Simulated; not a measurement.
# Single-point calculation of C₃N₆O₃W

System: C₃N₆O₃W (fac-W(N2)3(CO)3), multiplicity 3.
Method: UKS PBE0-D4/def2-TZVP.

The geometry comes from this level: PBE-D4/def2-SVP.

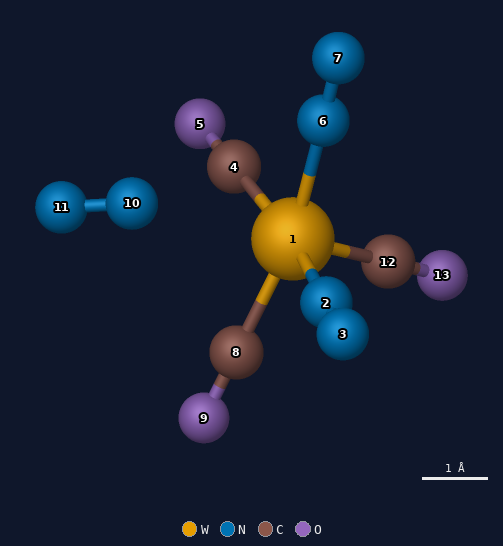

Fig. 1: The input geometry (ball-and-stick view, seen at a tilt; atoms are numbered from 1 in the order of the input). Sticks mark near contacts. Bond lengths as drawn: C–O 1.16 to 1.17 Å, C–W 1.99 to 2.03 Å, N–N 1.12 to 1.13 Å and N–W 2.11 Å.

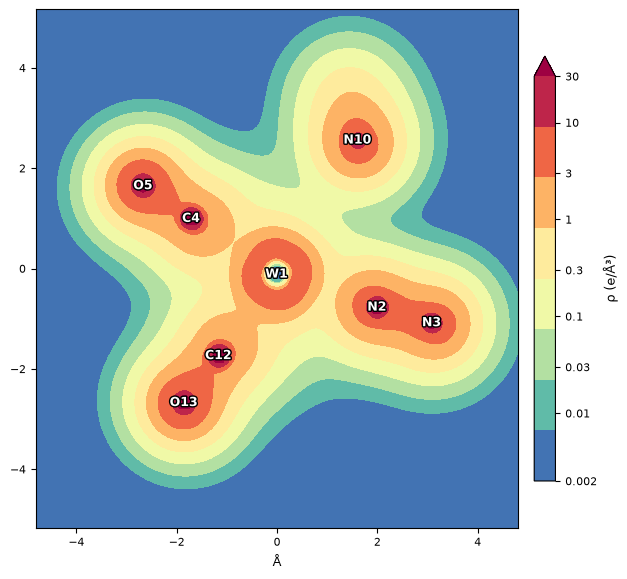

Fig. 2: Electron density on the plane of atoms C4, W1 and C12. W1···N10 (3.13 Å): ρ is about 0.1 e/Å³ halfway. N–N (1.13 Å): ρ at the midpoint is about 4.3 e/Å³. C–O (1.16 Å): ρ is about 3.8 e/Å³ halfway. C–W (1.99 Å): ρ is about 0.94 e/Å³ halfway.

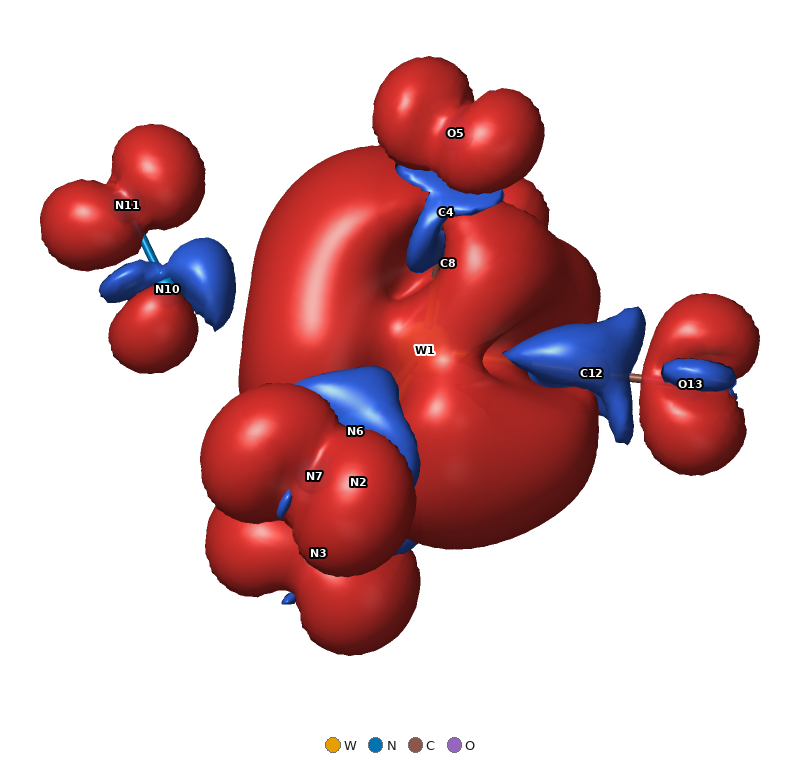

Fig. 3: Isosurfaces of the spin density (α minus β) at +0.006 (red) and −0.006 e/Å³ (blue), seen from the side. The unpaired spin (2 electrons) lies mostly on W1 (about 1.0), N7 (about 0.2), N3 (about 0.2), C8 (about 0.1) and C4 (about 0.1), in electrons by Hirshfeld's partition.

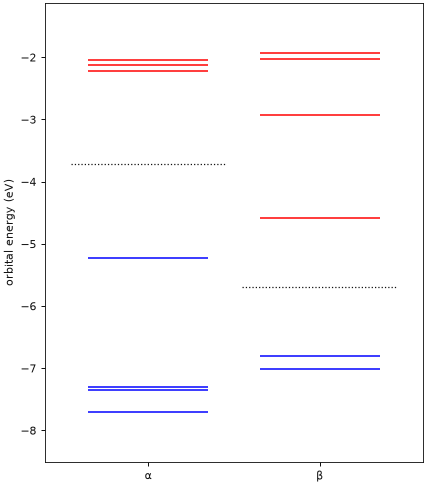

Fig. 4: Orbital energies near the frontier for α and β spins; the dotted line parts filled from empty levels, and levels within 0.02 eV of each other stand side by side. α: highest filled −5.23 eV, lowest empty −2.21 eV, 3.02 eV apart; β: highest filled −6.80 eV, lowest empty −4.59 eV, 2.21 eV apart.

These pictures come from the run below.

**Input file**
```yaml
crystal:
  periodic: [false, false, false]
  atoms:
    - {symbol: W, position_ang: [0.027819, -0.369673, 0.038276]}
    - {symbol: N, position_ang: [0.029103, -0.032286, 2.120915]}
    - {symbol: N, position_ang: [0.064622, 0.189554, 3.232093]}
    - {symbol: C, position_ang: [0.125813, -0.173451, -1.979353]}
    - {symbol: O, position_ang: [0.205275, -0.043185, -3.133452]}
    - {symbol: N, position_ang: [2.103691, -0.003951, 0.060550]}
    - {symbol: N, position_ang: [3.211950, 0.230537, 0.106091]}
    - {symbol: C, position_ang: [-1.994598, -0.190928, 0.125243]}
    - {symbol: O, position_ang: [-3.150268, -0.071526, 0.199393]}
    - {symbol: N, position_ang: [0.235704, 2.744069, 0.243102]}
    - {symbol: N, position_ang: [-0.311202, 3.517748, -0.346724]}
    - {symbol: C, position_ang: [-0.195181, -2.328466, -0.238468]}
    - {symbol: O, position_ang: [-0.352721, -3.468421, -0.427674]}
basis:
  gaussian: {orbitals: def2-TZVP, fitting: {mean_field: def2-universal-jkfit}, initial_orbitals: start.molden}
magnetization: {spin_polarized: true, initial_magnetization: 2}
hamiltonian: {xc: pbe0, dispersion: d4}
scf: {omitted_lower_state_checks: [starts]}
output: {orbitals: {seedname: orbitals}}
```

Command:
```bash
dft run in.yaml --threads 2 --pin off --events-out ev --progress --plain --max-ram 32768MiB --backend cuda --devices 0, --max-vram 18GiB
```

**What the program printed**
```
Functional definition: PBE0
  name "PBE0"
  cite "Adamo & Barone, J. Chem. Phys. 110, 6158 (1999) doi:10.1063/1.478522"
  cite "Perdew, Burke & Ernzerhof, Phys. Rev. Lett. 77, 3865 (1996) doi:10.1103/PhysRevLett.77.3865"
  parent pbe
  parameter a = 0.25
  parameter kappa = 0.804
  parameter beta = 0.06672455060314922
  exchange = (1 - a)*pbe_x(kappa = kappa, mu = beta*pi^2/3) + a*exact_x
  correlation = pbe_c(beta = beta)
these checks for a lower state are left out or cut short: starts
1145 factors; integrals over basis functions are off by at most 8.8e-1 eV
mean field evaluation 1: about -19996.2780 eV, gradient 1.8e2 eV
mean field evaluation 2: about -20005.8543 eV, gradient 8.1e0 eV
mean field evaluation 4: about -20006.0787 eV, gradient 2.6e-1 eV
mean field evaluation 8: about -20006.0796 eV, gradient 1.9e-5 eV
mean field -20006.07960312 eV, -735.2098648070 hartree, gradient 3.9e-6 eV, S^2 2.017272; 0 other end points of the search recorded, 0 dependent functions left out
reference -20006.07964260 eV, -735.2098662578 hartree; 50, 48 occupied and 362, 364 virtual orbitals, 1145 factors
Total energy: -20006.50881301 eV, -735.2256379793 hartree
Checks for a lower state left out: starts
```

**Summary**

- outcome: converged
- total energy: −20006.5088 eV
- mean-field energy: −20006.0796 eV
- dispersion energy: −0.4292 eV
- ⟨S²⟩: 2.017
- SCF solution under orbital rotations: stable
- HOMO (either spin): −5.23 eV
- LUMO (either spin): −4.59 eV
- hardware: 2 CPU threads and a GPU, shared host
- wall time: 6.5 s (CPU time 6 s)
- peak memory: 0.95 GiB

Hardware used: one NVIDIA H100 GPU, with 2 threads of AMD EPYC 7R13. The machine and GPU were shared with other jobs. The program was a development build.
